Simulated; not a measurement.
# A sum rule for BP

BP in the cubic space group F4̄3m, a = 4.538 Å. The run used PBE, from independent transitions between the bands, on a mesh of 8 × 8 × 8 k-points, with Gaussian lines of 0.47 eV full width.

By the Kramers–Kronig relation, ε₂ at all energies fixes ε₁ at zero, which with the ions held still is ε∞.

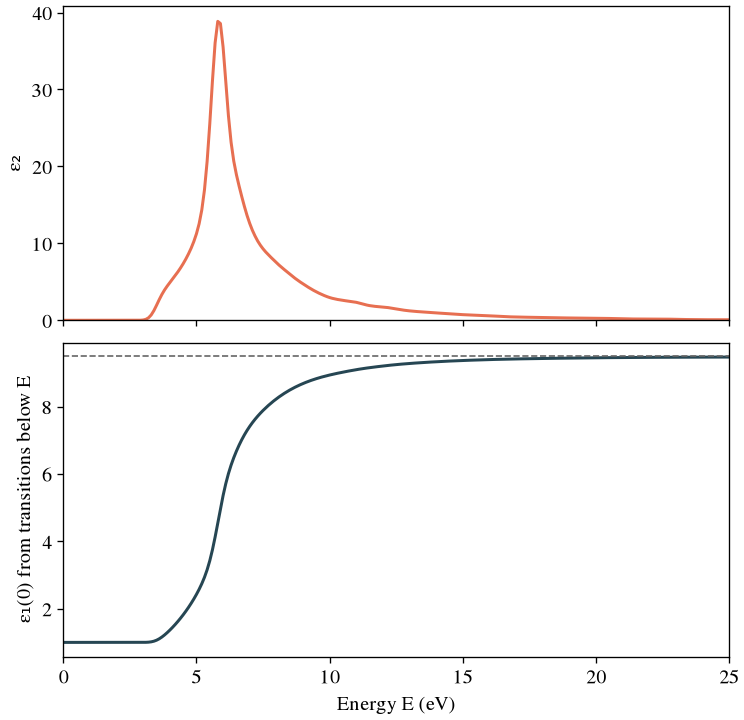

The lower curve adds up the transitions by ε₁(0) = 1 + (2/π) ∫ ε₂(E)/E dE, from zero to the energy on the axis. The dashed line marks where the run's own curve of ε₁ starts, 9.49. Half of what exceeds 1 is reached at 6.0 eV; transitions above 8 eV add 1.27. The integral ends at 9.47, within one per cent of that line. Weighted with E instead of 1/E, the same integral counts electrons: up to 25 eV it comes to 6.7 electrons for each BP.

Local fields, left out here, as a rule lower ε∞. The attraction between electron and hole is left out; it would move strength to lower energies. PBE as a rule gives too small a gap, and with it too large a dielectric constant.

Unless a measurement is named, the values are calculated.

Measured cost: 0.8 s on 16 threads of Arm Neoverse V2, shared host (SCF and optical response, PBE, BP, 2 atoms, k-mesh 8×8×8, cutoff 420 eV, dense mesh 8×8×8).
